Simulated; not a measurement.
# Preparing CdS (P6_3mc) as a host crystal, part 2 of 3

Before any defect goes in: CdS (P6_3mc) at rest, and how it screens a charge.

Plane-wave PAW DFT, r2SCAN; relaxation of the host's cell and atoms; PAW set soft_1 (the session's first sound run).

So far. Step 3 (Dielectric tensors of the host): The principal values of the electronic dielectric tensor are 6.29, 6.29 and 6.38. The principal values of the static dielectric tensor are 9.82, 9.82 and 10.49.

**5. Self-consistent run**

This step: plane-wave PAW DFT, r2SCAN; single point of the defect-free supercell, a test of its k-points; PAW set soft_1.

System of this step: CdS (P6_3mc). The cell holds 72 atoms: 36 Cd and 36 S. Its edges and angles: a = 12.492 Å, b = 12.492 Å, c = 13.535 Å, α = 90.0°, β = 90.0°, γ = 120.0°.

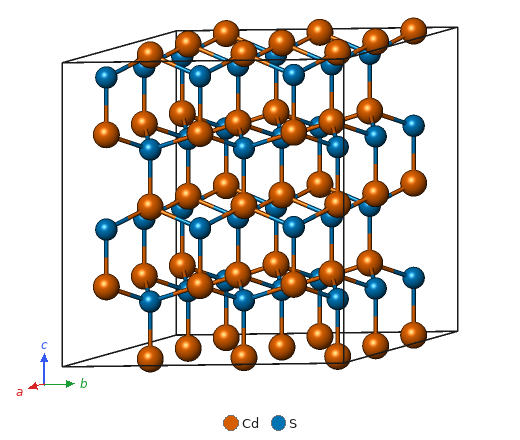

The cell of this step (cadmium orange, sulfur blue). Some periodic images of atoms are drawn too.

Contents of pristine.sampling/input.yaml:

```yaml
crystal:
  lattice:
    - [12.4916781419, -8.65e-08, 0.0]
    - [-6.245838996, 10.81811065, 0.0]
    - [0.0, 0.0, 13.5350159308]
  atoms:
    - { symbol: Cd, position: [0.2222222222, 0.1111111111, 0.2500526124] }
    - { symbol: Cd, position: [0.1111111111, 0.2222222222, 5.26124e-05] }
    - { symbol: S, position: [0.2222222222, 0.1111111111, 0.4384473876] }
    - { symbol: S, position: [0.1111111111, 0.2222222222, 0.1884473876] }
    - { symbol: Cd, position: [0.2222222222, 0.1111111111, 0.7500526124] }
    - { symbol: Cd, position: [0.1111111111, 0.2222222222, 0.5000526124] }
    - { symbol: S, position: [0.2222222222, 0.1111111111, 0.9384473876] }
    - { symbol: S, position: [0.1111111111, 0.2222222222, 0.6884473876] }
    - { symbol: Cd, position: [0.2222222222, 0.4444444444, 0.2500526124] }
    - { symbol: Cd, position: [0.1111111111, 0.5555555556, 5.26124e-05] }
    - { symbol: S, position: [0.2222222222, 0.4444444444, 0.4384473876] }
    - { symbol: S, position: [0.1111111111, 0.5555555556, 0.1884473876] }
    - { symbol: Cd, position: [0.2222222222, 0.4444444444, 0.7500526124] }
    - { symbol: Cd, position: [0.1111111111, 0.5555555556, 0.5000526124] }
    - { symbol: S, position: [0.2222222222, 0.4444444444, 0.9384473876] }
    - { symbol: S, position: [0.1111111111, 0.5555555556, 0.6884473876] }
    - { symbol: Cd, position: [0.2222222222, 0.7777777778, 0.2500526124] }
    - { symbol: Cd, position: [0.1111111111, 0.8888888889, 5.26124e-05] }
    - { symbol: S, position: [0.2222222222, 0.7777777778, 0.4384473876] }
    - { symbol: S, position: [0.1111111111, 0.8888888889, 0.1884473876] }
    - { symbol: Cd, position: [0.2222222222, 0.7777777778, 0.7500526124] }
    - { symbol: Cd, position: [0.1111111111, 0.8888888889, 0.5000526124] }
    - { symbol: S, position: [0.2222222222, 0.7777777778, 0.9384473876] }
    - { symbol: S, position: [0.1111111111, 0.8888888889, 0.6884473876] }
    - { symbol: Cd, position: [0.5555555556, 0.1111111111, 0.2500526124] }
    - { symbol: Cd, position: [0.4444444444, 0.2222222222, 5.26124e-05] }
    - { symbol: S, position: [0.5555555556, 0.1111111111, 0.4384473876] }
    - { symbol: S, position: [0.4444444444, 0.2222222222, 0.1884473876] }
    - { symbol: Cd, position: [0.5555555556, 0.1111111111, 0.7500526124] }
    - { symbol: Cd, position: [0.4444444444, 0.2222222222, 0.5000526124] }
    - { symbol: S, position: [0.5555555556, 0.1111111111, 0.9384473876] }
    - { symbol: S, position: [0.4444444444, 0.2222222222, 0.6884473876] }
    - { symbol: Cd, position: [0.5555555556, 0.4444444444, 0.2500526124] }
    - { symbol: Cd, position: [0.4444444444, 0.5555555556, 5.26124e-05] }
    - { symbol: S, position: [0.5555555556, 0.4444444444, 0.4384473876] }
    - { symbol: S, position: [0.4444444444, 0.5555555556, 0.1884473876] }
    - { symbol: Cd, position: [0.5555555556, 0.4444444444, 0.7500526124] }
    - { symbol: Cd, position: [0.4444444444, 0.5555555556, 0.5000526124] }
    - { symbol: S, position: [0.5555555556, 0.4444444444, 0.9384473876] }
    - { symbol: S, position: [0.4444444444, 0.5555555556, 0.6884473876] }
    - { symbol: Cd, position: [0.5555555556, 0.7777777778, 0.2500526124] }
    - { symbol: Cd, position: [0.4444444444, 0.8888888889, 5.26124e-05] }
    - { symbol: S, position: [0.5555555556, 0.7777777778, 0.4384473876] }
    - { symbol: S, position: [0.4444444444, 0.8888888889, 0.1884473876] }
    - { symbol: Cd, position: [0.5555555556, 0.7777777778, 0.7500526124] }
    - { symbol: Cd, position: [0.4444444444, 0.8888888889, 0.5000526124] }
    - { symbol: S, position: [0.5555555556, 0.7777777778, 0.9384473876] }
    - { symbol: S, position: [0.4444444444, 0.8888888889, 0.6884473876] }
    - { symbol: Cd, position: [0.8888888889, 0.1111111111, 0.2500526124] }
    - { symbol: Cd, position: [0.7777777778, 0.2222222222, 5.26124e-05] }
    - { symbol: S, position: [0.8888888889, 0.1111111111, 0.4384473876] }
    - { symbol: S, position: [0.7777777778, 0.2222222222, 0.1884473876] }
    - { symbol: Cd, position: [0.8888888889, 0.1111111111, 0.7500526124] }
    - { symbol: Cd, position: [0.7777777778, 0.2222222222, 0.5000526124] }
    - { symbol: S, position: [0.8888888889, 0.1111111111, 0.9384473876] }
    - { symbol: S, position: [0.7777777778, 0.2222222222, 0.6884473876] }
    - { symbol: Cd, position: [0.8888888889, 0.4444444444, 0.2500526124] }
    - { symbol: Cd, position: [0.7777777778, 0.5555555556, 5.26124e-05] }
    - { symbol: S, position: [0.8888888889, 0.4444444444, 0.4384473876] }
    - { symbol: S, position: [0.7777777778, 0.5555555556, 0.1884473876] }
    - { symbol: Cd, position: [0.8888888889, 0.4444444444, 0.7500526124] }
    - { symbol: Cd, position: [0.7777777778, 0.5555555556, 0.5000526124] }
    - { symbol: S, position: [0.8888888889, 0.4444444444, 0.9384473876] }
    - { symbol: S, position: [0.7777777778, 0.5555555556, 0.6884473876] }
    - { symbol: Cd, position: [0.8888888889, 0.7777777778, 0.2500526124] }
    - { symbol: Cd, position: [0.7777777778, 0.8888888889, 5.26124e-05] }
    - { symbol: S, position: [0.8888888889, 0.7777777778, 0.4384473876] }
    - { symbol: S, position: [0.7777777778, 0.8888888889, 0.1884473876] }
    - { symbol: Cd, position: [0.8888888889, 0.7777777778, 0.7500526124] }
    - { symbol: Cd, position: [0.7777777778, 0.8888888889, 0.5000526124] }
    - { symbol: S, position: [0.8888888889, 0.7777777778, 0.9384473876] }
    - { symbol: S, position: [0.7777777778, 0.8888888889, 0.6884473876] }
basis:
  ecutwfc: 500
  xc_grid: 2
hamiltonian:
  xc: r2scan
  pseudopotentials: { kind: paw, paw: { folder: soft_1 } }
kpoints:
  mp_grid: { grid: [1, 1, 1], shift: [0.25, 0.25, 0.25] }
scf:
  occupations: { method: fermi_dirac, width: 0.01 }
  max_iter: 80
```

Started as:

```
> dft run input.yaml --threads 32 --pin off --max-ram 56524MiB --backend cuda --events-out ev --progress --plain --runs-dir out --max-vram 78GiB
```

Numbers of over 12 decimals in the logs are rounded to 6 here.

The log of the run:

```text
[...]
GPU FFT provider: cuFFT
GPU libraries: cuBLAS 13.8.1, cuFFT 12.4.0, cuSOLVER 12.3.2
[...]
Crystal: 72 atoms, lattice volume = 1829.073 Å³
Basis set: ecut = 500 eV, 46549 PW (Γ), exchange–correlation on 192×192×200 points (8 copies of the dense FFT grid, shifted against one another)
Bands: 540, of which v1, the nominal top of the filled ones, is band 468 counted from 1 (467 counted from 0)
Symmetry: 36 space group operations
k-points: 1
[...]
GPU buffer pool allocated for 921600 grid points (all kernels)
GPU transforms: local potential and band sums: pruned to the plane-wave sphere, on 96×96×100
[...]
SCF iter   8: F=-330325.102042 eV  HF=-330325.102042 eV  |F-HF|=2.91e-8  |Δ(HF+E_count)|=   1.57e-6  Δρ=2.30e-6  dr2=1.04e-7  dr2_τ=5.17e-9  ethr=1.07e-10  ⟨swp⟩=3.0  Hψ=1299  notcnv=0
SCF 1 converged in 8 iterations: F = -330325.102042 eV  dr2 = 1.04e-7
[...]
SCF converged after 8 iterations
Free energy (F): -330325.102042 eV
[...]
Internal energy: -330325.102042 eV  (E = F + TS)
E sigma→0 (E₀):  -330325.102042 eV
Fermi energy:    7.547525 eV
[...]
```

Run time: 1.9 s. Hardware: 1 × NVIDIA GB200 with 32 threads of Arm Neoverse V2, shared host; peak memory 1.5 GiB; 4.8 s of CPU time.

This step gave:

```
energy over dense mesh : -0.01097 eV/atom
```

**6. Defect free supercell relaxed from its symmetric sites**

This cell, the one that will hold the defects, is built from the relaxed host. Its coarser k-points can move the atoms a little, so it is relaxed from the symmetric sites, as the reference for the test of stability.

This step: plane-wave PAW DFT, r2SCAN; relaxation of the defect-free supercell from its symmetric sites; PAW set soft_1.

pristine.symmetric/input.yaml, as its differences from pristine.sampling/input.yaml of step 5:

```diff
@@ -89 +89,12 @@
   max_iter: 80
+output:
+  forces: true
+relax:
+  f_tol: 0.01
+  max_steps: 60
+  escape_saddle: false
+checkpoint:
+  write: "../pristine.symmetric.run"
+  compress: false
+  write_wavefunctions: false
+  write_every: 100000
```

The log of the run:

```text
[...]
Crystal: 72 atoms, lattice volume = 1829.073 Å³
Basis set: ecut = 500 eV, 46549 PW (Γ), exchange–correlation on 192×192×200 points (8 copies of the dense FFT grid, shifted against one another)
Bands: 562, of which v1, the nominal top of the filled ones, is band 468 counted from 1 (467 counted from 0)
Symmetry: 36 space group operations
k-points: 1
[...]
SCF iter   2: F=—  HF=-330324.215249 eV  |F-HF|=—  |Δ(HF+E_count)|=   3.98e-1  Δρ=1.57e-2  dr2=3.52e0  dr2_τ=3.20e-1  ethr=1.46e-3  ⟨swp⟩=4.0  Hψ=1125  notcnv=0
[...]
SCF iter   4: F=—  HF=-330325.088342 eV  |F-HF|=—  |Δ(HF+E_count)|=   6.38e-2  Δρ=9.21e-4  dr2=1.50e-2  dr2_τ=8.00e-4  ethr=4.19e-5  ⟨swp⟩=3.0  Hψ=800  notcnv=0  defer=70
[...]
SCF iter   5: F=—  HF=-330325.107005 eV  |F-HF|=—  |Δ(HF+E_count)|=   1.87e-2  Δρ=2.28e-4  dr2=1.26e-3  dr2_τ=6.39e-5  ethr=1.60e-6  ⟨swp⟩=2.0  Hψ=796  notcnv=0  defer=70
[...]
SCF iter   7: F=-330325.102042 eV  HF=-330325.102041 eV  |F-HF|=9.89e-7  |Δ(HF+E_count)|=   3.29e-5  Δρ=9.11e-6  dr2=1.90e-6  dr2_τ=7.46e-8  ethr=2.67e-10  ⟨swp⟩=3.0  Hψ=2114  notcnv=0
SCF 1 converged in 7 iterations: F = -330325.102042 eV  dr2 = 1.90e-6
[...]
relax step   1: F+E_penalty+E_count = -330325.10204164 eV  Δ(F+E_penalty+E_count) = +0.000e0 eV  max|allowed force component| = 1.741e-2 eV/Å  Δτ_max = 0.0000 Å  (7 SCF iters, dr2 threshold 2.50e-6 eV, accepted)
[...]
SCF iter   1: F=—  HF=-330325.050912 eV  |F-HF|=—  |Δ(HF+E_count)|=         —  Δρ=4.18e-4  dr2=1.97e-3  dr2_τ=7.17e-2  ethr=1.75e-7  ⟨swp⟩=3.0  Hψ=1593  notcnv=0  defer=70
[...]
SCF 2 converged in 6 iterations: F = -330325.104554 eV  dr2 = 3.86e-8
relax step   2: F+E_penalty+E_count = -330325.10455397 eV  Δ(F+E_penalty+E_count) = -2.512e-3 eV  max|allowed force component| = 7.701e-3 eV/Å  Δτ_max = 0.0043 Å  (6 SCF iters, accepted)
[...]
SCF 3 converged in 2 iterations: F = -330325.104554 eV  dr2 = 1.07e-8
SCF converged after 2 iterations
[...]
- { symbol: S, position: [0.111196, 0.555468, 0.688533] }
    - { symbol: Cd, position: [0.222415, 0.777587, 0.249967] }
    - { symbol: Cd, position: [0.110921, 0.889082, -3.307305044814714e-5] }
    - { symbol: S, position: [0.222135, 0.777863, 0.438533] }
    - { symbol: S, position: [0.111196, 0.888801, 0.188533] }
    - { symbol: Cd, position: [0.222415, 0.777587, 0.749967] }
    - { symbol: Cd, position: [0.110921, 0.889082, 0.499967] }
    - { symbol: S, position: [0.222135, 0.777863, 0.938533] }
    - { symbol: S, position: [0.111196, 0.888801, 0.688533] }
    - { symbol: Cd, position: [0.555749, 0.110921, 0.249967] }
    - { symbol: Cd, position: [0.444254, 0.222415, -3.307305044814712e-5] }
    - { symbol: S, position: [0.555468, 0.111196, 0.438533] }
    - { symbol: S, position: [0.444529, 0.222135, 0.188533] }
    - { symbol: Cd, position: [0.555749, 0.110921, 0.749967] }
    - { symbol: Cd, position: [0.444254, 0.222415, 0.499967] }
    - { symbol: S, position: [0.555468, 0.111196, 0.938533] }
    - { symbol: S, position: [0.444529, 0.222135, 0.688533] }
    - { symbol: Cd, position: [0.555749, 0.444254, 0.249967] }
    - { symbol: Cd, position: [0.444254, 0.555749, -3.307305044814712e-5] }
    - { symbol: S, position: [0.555468, 0.444529, 0.438533] }
    - { symbol: S, position: [0.444529, 0.555468, 0.188533] }
    - { symbol: Cd, position: [0.555749, 0.444254, 0.749967] }
    - { symbol: Cd, position: [0.444254, 0.555749, 0.499967] }
    - { symbol: S, position: [0.555468, 0.444529, 0.938533] }
    - { symbol: S, position: [0.444529, 0.555468, 0.688533] }
    - { symbol: Cd, position: [0.555749, 0.777587, 0.249967] }
    - { symbol: Cd, position: [0.444254, 0.889082, -3.307305044814714e-5] }
    - { symbol: S, position: [0.555468, 0.777863, 0.438533] }
    - { symbol: S, position: [0.444529, 0.888801, 0.188533] }
    - { symbol: Cd, position: [0.555749, 0.777587, 0.749967] }
    - { symbol: Cd, position: [0.444254, 0.889082, 0.499967] }
    - { symbol: S, position: [0.555468, 0.777863, 0.938533] }
    - { symbol: S, position: [0.444529, 0.888801, 0.688533] }
    - { symbol: Cd, position: [0.889082, 0.110921, 0.249967] }
    - { symbol: Cd, position: [0.777587, 0.222415, -3.307305044814714e-5] }
    - { symbol: S, position: [0.888801, 0.111196, 0.438533] }
    - { symbol: S, position: [0.777863, 0.222135, 0.188533] }
    - { symbol: Cd, position: [0.889082, 0.110921, 0.749967] }
    - { symbol: Cd, position: [0.777587, 0.222415, 0.499967] }
    - { symbol: S, position: [0.888801, 0.111196, 0.938533] }
    - { symbol: S, position: [0.777863, 0.222135, 0.688533] }
    - { symbol: Cd, position: [0.889082, 0.444254, 0.249967] }
    - { symbol: Cd, position: [0.777587, 0.555749, -3.307305044814712e-5] }
    - { symbol: S, position: [0.888801, 0.444529, 0.438533] }
    - { symbol: S, position: [0.777863, 0.555468, 0.188533] }
    - { symbol: Cd, position: [0.889082, 0.444254, 0.749967] }
    - { symbol: Cd, position: [0.777587, 0.555749, 0.499967] }
    - { symbol: S, position: [0.888801, 0.444529, 0.938533] }
    - { symbol: S, position: [0.777863, 0.555468, 0.688533] }
    - { symbol: Cd, position: [0.889082, 0.777587, 0.249967] }
    - { symbol: Cd, position: [0.777587, 0.889082, -3.307305044814712e-5] }
    - { symbol: S, position: [0.888801, 0.777863, 0.438533] }
    - { symbol: S, position: [0.777863, 0.888801, 0.188533] }
    - { symbol: Cd, position: [0.889082, 0.777587, 0.749967] }
    - { symbol: Cd, position: [0.777587, 0.889082, 0.499967] }
    - { symbol: S, position: [0.888801, 0.777863, 0.938533] }
    - { symbol: S, position: [0.777863, 0.888801, 0.688533] }
```

Elapsed: 4.4 s, on 1 × NVIDIA GB200 with 32 threads; peak memory 1.5 GiB.

No atom moved by 0.005 Å in the relaxation.

(Part 2 of 3 ends here.)

[Logs are printed without paths, hosts, clocks, repeated set-up lines and the standing remarks that a program may print on its own settings, such as how far it seeks lower states.]

[Hosts, paths, dates, database ids (printed as entryN), source tags and the programs' standing remarks are cut or masked in the printed files.]

[Runs of the host that timed out are not shown.]

[For some hosts the program warned that the k-mesh of the response run may be too coarse for force constants and the static dielectric constant; such warnings are not always shown.]

[The program warned that the k-mesh of a response run behind this text may be too coarse: force constants, and the static dielectric constant and all else formed from them, are not shown converged.]
